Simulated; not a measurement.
## A single-molecule junction: 4,4'-biphenylene with thiolate ends, between Au (111) faces with adatoms

Where do the molecule's levels lie against the Fermi level, and what passes?

The experiment to be reproduced. For 4,4'-dibenzenedithiol between gold the thermopower was measured as +12.9 μV/K at room temperature (Reddy et al., Science (2007), as cited in arXiv:1509.02817).

Program: an electronic-structure code. Level of theory: DFT PBE, plane waves, PAW; relaxation of a junction, electrodes held but for their tips, in the first sound run; inputs show where later runs differ. Results are calculated unless marked as measured.

### 1. Starting point

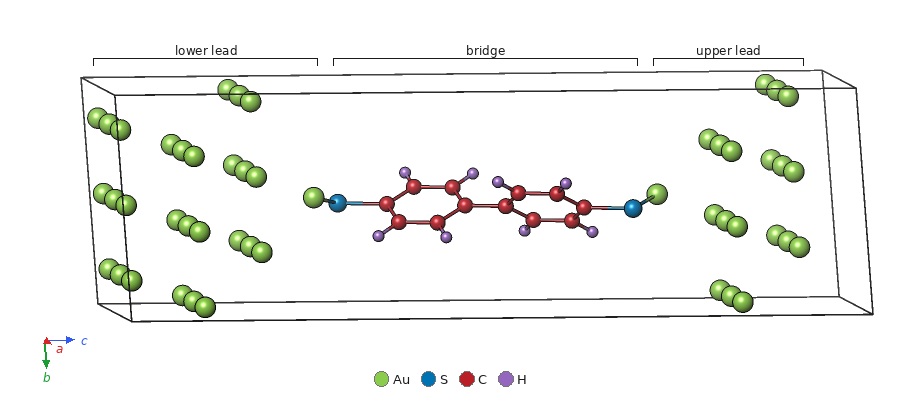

Start, viewed from the side, with the c axis across the page; gold green, sulfur blue, carbon red, hydrogen purple.

The cell holds 69 atoms: 47 Au, 2 S, 12 C and 8 H. Its edges and angles: a = 8.825 Å, b = 8.825 Å, c = 26.228 Å, α = 90.0°, β = 90.0°, γ = 60.0°. Electrodes: Au (111) 3x3 face with an adatom; the apex atoms were set 12.153 Å apart; the free molecule is Sc1ccc(-c2ccc(S)cc2)cc1. Regions: lower lead, 28 atoms (28 Au); bridge, 22 atoms (2 S, 12 C and 8 H); upper lead, 19 atoms (19 Au). The structure is stacked along c, and the current runs across the ab planes.

### 2. Relaxation of the scattering region

The bridge and the electrodes' tips relax, while 45 atoms stay at the lead's spacing, so that the ends still repeat as a lead.

input.yaml

```yaml
crystal:
  lattice:
    - [8.8246926292, 0.0, 0.0]
    - [4.4123463146, 7.6424079975, 0.0]
    - [0.0, 0.0, 26.2279049827]
  atoms:
    - { symbol: Au, position: [0.833333333, 0.833333333, 0.0] }
    - { symbol: Au, position: [0.833333333, 0.166666667, 0.0] }
    - { symbol: Au, position: [0.833333333, 0.5, 0.0] }
    - { symbol: Au, position: [0.166666667, 0.833333333, 0.0] }
    - { symbol: Au, position: [0.166666667, 0.166666667, 0.0] }
    - { symbol: Au, position: [0.166666667, 0.5, 0.0] }
    - { symbol: Au, position: [0.5, 0.833333333, 0.0] }
    - { symbol: Au, position: [0.5, 0.166666667, 0.0] }
    - { symbol: Au, position: [0.5, 0.5, 0.0] }
    - { symbol: Au, position: [0.944444444, 0.944444444, 0.09157335] }
    - { symbol: Au, position: [0.944444444, 0.277777778, 0.09157335] }
    - { symbol: Au, position: [0.944444444, 0.611111111, 0.09157335] }
    - { symbol: Au, position: [0.277777778, 0.944444444, 0.09157335] }
    - { symbol: Au, position: [0.277777778, 0.277777778, 0.09157335] }
    - { symbol: Au, position: [0.277777778, 0.611111111, 0.09157335] }
    - { symbol: Au, position: [0.611111111, 0.944444444, 0.09157335] }
    - { symbol: Au, position: [0.611111111, 0.277777778, 0.09157335] }
    - { symbol: Au, position: [0.611111111, 0.611111111, 0.09157335] }
    - { symbol: Au, position: [0.055555556, 0.055555556, 0.1831467] }
    - { symbol: Au, position: [0.055555556, 0.388888889, 0.1831467] }
    - { symbol: Au, position: [0.055555556, 0.722222222, 0.1831467] }
    - { symbol: Au, position: [0.388888889, 0.055555556, 0.1831467] }
    - { symbol: Au, position: [0.388888889, 0.388888889, 0.1831467] }
    - { symbol: Au, position: [0.388888889, 0.722222222, 0.1831467] }
    - { symbol: Au, position: [0.722222222, 0.055555556, 0.1831467] }
    - { symbol: Au, position: [0.722222222, 0.388888889, 0.1831467] }
    - { symbol: Au, position: [0.722222222, 0.722222222, 0.1831467] }
    - { symbol: Au, position: [0.5, 0.5, 0.268309915] }
    - { symbol: S, position: [0.249913998, 0.545663393, 0.31119316] }
    - { symbol: C, position: [0.327146946, 0.545217037, 0.373849179] }
    - { symbol: C, position: [0.279191848, 0.474379178, 0.414056229] }
    - { symbol: C, position: [0.338359666, 0.474317622, 0.46356318] }
    - { symbol: C, position: [0.446263585, 0.545369834, 0.473958797] }
    - { symbol: C, position: [0.492698998, 0.616868185, 0.433118702] }
    - { symbol: C, position: [0.433570768, 0.617200271, 0.383577041] }
    - { symbol: C, position: [0.50836418, 0.545368914, 0.526040871] }
    - { symbol: C, position: [0.687320383, 0.474317915, 0.536436116] }
    - { symbol: C, position: [0.746427652, 0.474378595, 0.585942986] }
    - { symbol: C, position: [0.627635824, 0.545213873, 0.626150356] }
    - { symbol: C, position: [0.449228693, 0.617195332, 0.616422897] }
    - { symbol: C, position: [0.390431404, 0.616864414, 0.566881299] }
    - { symbol: S, position: [0.704424042, 0.54565957, 0.688806207] }
    - { symbol: H, position: [0.195822683, 0.418204982, 0.407330562] }
    - { symbol: H, position: [0.300316491, 0.416618381, 0.494105815] }
    - { symbol: H, position: [0.574349986, 0.675177007, 0.439751232] }
    - { symbol: H, position: [0.471003345, 0.675190249, 0.353036816] }
    - { symbol: H, position: [0.783062127, 0.41662051, 0.50589325] }
    - { symbol: H, position: [0.885970965, 0.418205699, 0.592668342] }
    - { symbol: H, position: [0.353806895, 0.675183217, 0.646963367] }
    - { symbol: H, position: [0.25047149, 0.675171923, 0.560249082] }
    - { symbol: Au, position: [0.5, 0.5, 0.731690085] }
    - { symbol: Au, position: [0.277777778, 0.277777778, 0.8168533] }
    - { symbol: Au, position: [0.277777778, 0.611111111, 0.8168533] }
    - { symbol: Au, position: [0.277777778, 0.944444444, 0.8168533] }
    - { symbol: Au, position: [0.611111111, 0.277777778, 0.8168533] }
    - { symbol: Au, position: [0.611111111, 0.611111111, 0.8168533] }
    - { symbol: Au, position: [0.611111111, 0.944444444, 0.8168533] }
    - { symbol: Au, position: [0.944444444, 0.277777778, 0.8168533] }
    - { symbol: Au, position: [0.944444444, 0.611111111, 0.8168533] }
    - { symbol: Au, position: [0.944444444, 0.944444444, 0.8168533] }
    - { symbol: Au, position: [0.388888889, 0.388888889, 0.90842665] }
    - { symbol: Au, position: [0.388888889, 0.722222222, 0.90842665] }
    - { symbol: Au, position: [0.388888889, 0.055555556, 0.90842665] }
    - { symbol: Au, position: [0.722222222, 0.388888889, 0.90842665] }
    - { symbol: Au, position: [0.722222222, 0.722222222, 0.90842665] }
    - { symbol: Au, position: [0.722222222, 0.055555556, 0.90842665] }
    - { symbol: Au, position: [0.055555556, 0.388888889, 0.90842665] }
    - { symbol: Au, position: [0.055555556, 0.722222222, 0.90842665] }
    - { symbol: Au, position: [0.055555556, 0.055555556, 0.90842665] }
kpoints:
  mp_grid: { grid: [2, 2, 1] }
scf:
  occupations: { method: fermi_dirac, width: 0.1 }
hamiltonian:
  xc: pbe
relax:
  constraints:
    - { sites: [0, 1, 2, 3, 4, 5, 6, 7, 8, 9, 10, 11, 12, 13, 14, 15, 16, 17, 18, 19, 20, 21, 22, 23, 24, 25, 26, 51, 52, 53, 54, 55, 56, 57, 58, 59, 60, 61, 62, 63, 64, 65, 66, 67, 68] }
  f_tol: 0.05
  max_steps: 35
```

The run is started by

```console
> dft run input.yaml --threads 16 --pin off --max-ram 32768MiB --backend cpu --events-out ev --progress --plain --runs-dir out
```

Numbers of over 12 decimals in the logs are rounded to 6 here.

Log:

```text
Engine: dft, x86_64-unknown-linux-gnu
Pseudopotentials: kind: paw
Pseudopotential: Au, paw, valence charge 19, recommended cutoff 420 eV (normal), Au.paw
Pseudopotential: S, paw, valence charge 6, recommended cutoff 420 eV (normal), S.paw
Pseudopotential: C, paw, valence charge 4, recommended cutoff 420 eV (normal), C.paw
Pseudopotential: H, paw, valence charge 1, recommended cutoff 420 eV (normal), H.paw
Functional definition: PBE
  parameter kappa = 0.804
  parameter beta = 0.066725
  exchange = pbe_x(kappa = kappa, mu = beta*pi^2/3)
  correlation = pbe_c(beta = beta)
Crystal: 69 atoms, lattice volume = 1768.860 Å³
Basis set: ecut = 420 eV, 34593 PW (Γ), exchange–correlation on 120×120×360 points (8 copies of the dense FFT grid, shifted against one another)
Bands: 577, of which v1, the nominal top of the filled ones, is band 481 counted from 1 (480 counted from 0)
Symmetry: 1 space group operations
Space group: P1 (ITA 1), of the structure as read, at distance tolerance 1.2e-4 Å
k-points: 4
Non-local potential: Au, projectors of the file, l = 0: 3, l = 1: 2, l = 2: 2, l = 3: 1
Non-local potential: S, projectors of the file, l = 0: 2, l = 1: 2, l = 2: 2
Non-local potential: C, projectors of the file, l = 0: 2, l = 1: 2, l = 2: 1
Non-local potential: H, projectors of the file, l = 0: 2, l = 1: 1
PAW form: soft (Blöchl's): semilocal exchange-correlation on the pseudo side does not see the compensation charge
PAW one-centre angular grid: Au, 590 points (default); XC on 64 Gauss nodes
PAW one-centre angular grid: S, 110 points (default); XC on 64 Gauss nodes
PAW one-centre angular grid: C, 110 points (default); XC on 64 Gauss nodes
PAW one-centre angular grid: H, 110 points (default); XC on 64 Gauss nodes
Initial density: superposition of atomic densities (neutral atoms: chi_scale 0, normalization atom), corrected by the library's trained network
Initial wavefunctions: pseudopotential atomic-orbital guess
Functional: x = pbe(κ = 0.804, μ = 0.219515), c = pbe(β = 0.066725)
SCF iter   1: F=—  HF=-622951.905627 eV  |F-HF|=—  |Δ(HF+E_count)|=         —  Δρ=4.39e-3  dr2=6.43e0  ethr=1.77e-3  ⟨swp⟩=6.0  Hψ=8566  notcnv=0  defer=134
preconditioner: auto → LDOS  [metal: Δε(μ)=0.020 eV  Ē_g=8.880 eV  σ=0.100 eV  W_gap=0.05  n_scr=434 (ndim 8)  ℏωp=21.4 eV  f_vac=0.388  D(μ)=34.40/eV (n_scr^D=212)  β→1.0]
SCF iter   2: F=—  HF=-622951.668952 eV  |F-HF|=—  |Δ(HF+E_count)|=   2.37e-1  Δρ=3.68e-3  dr2=1.12e0  ethr=6.69e-4  ⟨swp⟩=2.0  Hψ=2745  notcnv=0  defer=259
SCF iter   3: F=—  HF=-622951.575230 eV  |F-HF|=—  |Δ(HF+E_count)|=   9.37e-2  Δρ=1.05e-3  dr2=2.40e-1  ethr=1.16e-4  ⟨swp⟩=2.0  Hψ=3886  notcnv=0  defer=246
SCF iter   4: F=—  HF=-622951.564293 eV  |F-HF|=—  |Δ(HF+E_count)|=   1.09e-2  Δρ=3.74e-4  dr2=1.80e-2  ethr=2.50e-5  ⟨swp⟩=2.0  Hψ=3150  notcnv=0  defer=246
SCF iter   5: F=—  HF=-622951.565051 eV  |F-HF|=—  |Δ(HF+E_count)|=   7.59e-4  Δρ=2.00e-4  dr2=4.35e-3  ethr=1.87e-6  ⟨swp⟩=2.0  Hψ=2702  notcnv=0  defer=248
SCF iter   6: F=—  HF=-622951.564668 eV  |F-HF|=—  |Δ(HF+E_count)|=   3.84e-4  Δρ=1.06e-4  dr2=4.40e-4  ethr=4.53e-7  ⟨swp⟩=2.0  Hψ=3206  notcnv=0  defer=248
SCF iter   7: F=—  HF=-622951.564583 eV  |F-HF|=—  |Δ(HF+E_count)|=   8.53e-5  Δρ=2.70e-5  dr2=1.05e-4  ethr=4.58e-8  ⟨swp⟩=2.0  Hψ=3271  notcnv=0  defer=248
SCF iter   8: F=-622951.564571 eV  HF=-622951.564576 eV  |F-HF|=5.54e-6  |Δ(HF+E_count)|=   6.51e-6  Δρ=1.11e-5  dr2=6.76e-6  ethr=6.50e-9  ⟨swp⟩=2.0  Hψ=7199  notcnv=0
SCF 1 converged in 8 iterations: F = -622951.564571 eV  dr2 = 6.76e-6
  greatest PAW one-centre occupation: 1.000 electrons in one spin orbital (limit 2), on the Au atom at site 25 (counted from 0), in its partial waves of l = 0
relax step   1: F+E_penalty+E_count = -622951.56457057 eV  Δ(F+E_penalty+E_count) = +0.000e0 eV  max|allowed force component| = 9.692e-1 eV/Å  Δτ_max = 0.0000 Å  (8 SCF iters, dr2 threshold 6.25e-5 eV, accepted)
[... from here on, the SCF cycles and remarks between the steps are left out ...]
relax step   2: F+E_penalty+E_count = -622951.70414972 eV  Δ(F+E_penalty+E_count) = -1.396e-1 eV  max|allowed force component| = 8.631e-1 eV/Å  Δτ_max = 0.1969 Å  (6 SCF iters, dr2 threshold 5.87e-5 eV, accepted)
relax step   3: F+E_penalty+E_count = -622951.79169598 eV  Δ(F+E_penalty+E_count) = -8.755e-2 eV  max|allowed force component| = 4.355e-1 eV/Å  Δτ_max = 0.0830 Å  (5 SCF iters, dr2 threshold 4.66e-5 eV, accepted)
relax step   4: F+E_penalty+E_count = -622951.81675400 eV  Δ(F+E_penalty+E_count) = -2.506e-2 eV  max|allowed force component| = 2.095e-1 eV/Å  Δτ_max = 0.0964 Å  (6 SCF iters, dr2 threshold 4.83e-5 eV, accepted)
relax step   5: F+E_penalty+E_count = -622951.84567480 eV  Δ(F+E_penalty+E_count) = -2.892e-2 eV  max|allowed force component| = 1.061e-1 eV/Å  Δτ_max = 0.1867 Å  (7 SCF iters, dr2 threshold 1.02e-5 eV, accepted)
relax step   6: F+E_penalty+E_count = -622951.86447967 eV  Δ(F+E_penalty+E_count) = -1.880e-2 eV  max|allowed force component| = 2.139e-1 eV/Å  Δτ_max = 0.1931 Å  (7 SCF iters, dr2 threshold 2.60e-6 eV, accepted)
[...]
Internal energy: -622950.904797 eV  (E = F + TS)
E sigma→0 (E₀):  -622951.427772 eV
Entropy (-TS):   -1.045950 eV (-15.159 meV/atom)
Fermi energy:    7.593213 eV
--- Per-component energies (eV) ---
  E_band       = -21058.278880
  E_kinetic    = 29789.948022
  E_local      = -1154477.780499  (includes V_loc(G=0)·N_el)
  E_nonlocal   = 3896.475228
  E_hartree    = 565349.900103
  E_xc         = -11522.485096
  E_vxc        = -13865.418191  (∫ρ·V_xc dr)
  E_paw        = -458617.844209  (= ΣΔE_a)
  E_vpaw       = -17101.335020  (= ΣTr[D̂ρ^β])
  E_aug_tail   = 0.054618  (compensation charges beyond the density's cutoff)
  E_ewald      = 402630.827036
  E_smearing   = -1.045950  (= −TS)
  E_closure    = 0.000000  (closes the sum)
  Σ components = -622951.950746   (vs F -622951.950746, Δ=0.00e0)
--- Forces (eV/Å), atoms counted from 1 ---
  atom   1  Au    -0.02649086     0.00520485    -0.01471378
  atom   2  Au    -0.00652419    -0.00388344    -0.00235931
  atom   3  Au     0.00879798     0.01023710     0.00277928
  atom   4  Au     0.00737258     0.00001034    -0.00234097
  atom   5  Au     0.01893317    -0.01400112     0.01502832
  atom   6  Au    -0.00462968     0.00083258    -0.00431823
  atom   7  Au     0.01194140     0.02027081     0.00342295
  atom   8  Au    -0.00930824    -0.02396379    -0.00113134
  atom   9  Au    -0.00549832     0.00048369    -0.00685887
  atom  10  Au    -0.01075358     0.01360443    -0.23486313
  atom  11  Au    -0.06291589     0.03086748    -0.17801139
  atom  12  Au    -0.01236020     0.00558289    -0.22279878
  atom  13  Au    -0.02119735    -0.07467640    -0.15142914
  atom  14  Au     0.06005973     0.05734351    -0.16051384
  atom  15  Au     0.02063806    -0.01652442    -0.26818005
  atom  16  Au     0.03394822    -0.02156253    -0.20731463
  atom  17  Au     0.01019307     0.00785980    -0.32958101
  atom  18  Au    -0.00031581    -0.01000932    -0.33172667
  atom  19  Au     0.01375679    -0.01316531     0.07209254
  atom  20  Au     0.01873069    -0.00954057     0.08746864
  atom  21  Au    -0.13107323     0.09170040     0.13732952
  atom  22  Au    -0.00722605     0.00722094     0.12126124
  atom  23  Au    -0.48694030    -0.40028232    -0.27468802
  atom  24  Au     0.11281015     0.52973818    -0.11616269
[...]
atom  62  Au    -0.01059292     0.00347268     0.32113537
  atom  63  Au    -0.02544066     0.01565816     0.20345750
  atom  64  Au    -0.01667796    -0.00165968     0.28076564
  atom  65  Au    -0.05952509    -0.04198602     0.14910657
  atom  66  Au     0.01651932     0.06935637     0.17331899
  atom  67  Au     0.02133607    -0.00739144     0.23309933
  atom  68  Au     0.06487758    -0.03054692     0.18206506
  atom  69  Au     0.00623589    -0.01186682     0.23871793
  max |Σ_I F_I| component: 2.81e-4 eV/Å
--- Relaxed structure (21 steps of the walk, 21 accepted, 0 SCFs on fresh bases) ---
  F+E_penalty+E_count = -622951.95074646 eV   max|allowed force component| = 4.788e-2 eV/Å
  atoms:
    - { symbol: Au, position: [0.833333, 0.833333, 0.0] }
    - { symbol: Au, position: [0.833333, 0.166667, 0.0] }
    - { symbol: Au, position: [0.833333, 0.5, 0.0] }
    - { symbol: Au, position: [0.166666667, 0.833333, 0.0] }
    - { symbol: Au, position: [0.166666667, 0.166667, 0.0] }
    - { symbol: Au, position: [0.166666667, 0.5, 0.0] }
    - { symbol: Au, position: [0.500000, 0.833333, 0.0] }
    - { symbol: Au, position: [0.5, 0.166667, 0.0] }
    - { symbol: Au, position: [0.5, 0.5, 0.0] }
    - { symbol: Au, position: [0.944444, 0.944444, 0.091573] }
    - { symbol: Au, position: [0.944444, 0.277778, 0.091573] }
    - { symbol: Au, position: [0.944444, 0.611111, 0.091573] }
    - { symbol: Au, position: [0.277778, 0.944444, 0.091573] }
    - { symbol: Au, position: [0.277777778, 0.277778, 0.091573] }
    - { symbol: Au, position: [0.277777778, 0.611111, 0.091573] }
    - { symbol: Au, position: [0.611111111, 0.944444, 0.091573] }
    - { symbol: Au, position: [0.611111111, 0.277778, 0.091573] }
    - { symbol: Au, position: [0.611111111, 0.611111, 0.091573] }
    - { symbol: Au, position: [0.055556, 0.055555556, 0.183147] }
    - { symbol: Au, position: [0.055556, 0.388889, 0.183147] }
    - { symbol: Au, position: [0.055556, 0.722222, 0.183147] }
    - { symbol: Au, position: [0.388888889, 0.055555556, 0.183147] }
    - { symbol: Au, position: [0.388888889, 0.388889, 0.183147] }
    - { symbol: Au, position: [0.388889, 0.722222, 0.183147] }
[...]
- { symbol: S, position: [0.249386, 0.584318, 0.313535] }
    - { symbol: C, position: [0.278166, 0.664517, 0.371027] }
    - { symbol: C, position: [0.174180, 0.671876, 0.412900] }
    - { symbol: C, position: [0.215894, 0.699391, 0.461569] }
    - { symbol: C, position: [0.362111, 0.720527, 0.470576] }
    - { symbol: C, position: [0.450312, 0.735930, 0.427619] }
    - { symbol: C, position: [0.409083, 0.709455, 0.378880] }
    - { symbol: C, position: [0.433828, 0.698748, 0.521837] }
    - { symbol: C, position: [0.616345, 0.623620, 0.528591] }
    - { symbol: C, position: [0.693801, 0.562644, 0.575581] }
    - { symbol: C, position: [0.590999, 0.573952, 0.618278] }
    - { symbol: C, position: [0.407183, 0.665440, 0.612976] }
    - { symbol: C, position: [0.330908, 0.725870, 0.565837] }
    - { symbol: S, position: [0.700710, 0.462229, 0.672846] }
    - { symbol: H, position: [0.068347, 0.643732, 0.407058] }
    - { symbol: H, position: [0.142627, 0.690179, 0.493747] }
    - { symbol: H, position: [0.555420, 0.765435, 0.432872] }
    - { symbol: H, position: [0.481635, 0.716671, 0.346139] }
    - { symbol: H, position: [0.699826, 0.601467, 0.495560] }
    - { symbol: H, position: [0.835708, 0.496861, 0.579460] }
    - { symbol: H, position: [0.325944, 0.683400, 0.646356] }
    - { symbol: H, position: [0.188765, 0.792851, 0.562690] }
[...]
- { symbol: Au, position: [0.388889, 0.722222, 0.908427] }
    - { symbol: Au, position: [0.388888889, 0.055555556, 0.908427] }
    - { symbol: Au, position: [0.722222, 0.388889, 0.908427] }
    - { symbol: Au, position: [0.722222, 0.722222, 0.908427] }
    - { symbol: Au, position: [0.722222, 0.055555556, 0.908427] }
    - { symbol: Au, position: [0.055556, 0.388889, 0.908427] }
    - { symbol: Au, position: [0.055556, 0.722222, 0.908427] }
    - { symbol: Au, position: [0.055556, 0.055555556, 0.908427] }
[key lines of the parts left out:]
SCF converged after 4 iterations
Free energy (F): -622951.950746 eV
```

The job ended after 5.1 min (16 threads of Intel Xeon 6975P-C (Granite Rapids), shared host; peak memory 14 GiB; 73 min of CPU time).

This run has no spin polarisation although its electron count is odd.

(Continued in part 2 of 3.)

[Logs are printed without paths, hosts, clocks, repeated set-up lines and the standing remarks that a program may print on its own settings, such as how far it seeks lower states.]

[Hosts, paths, dates, database ids (printed as entryN), source tags and the programs' standing remarks are cut or masked in the printed files.]
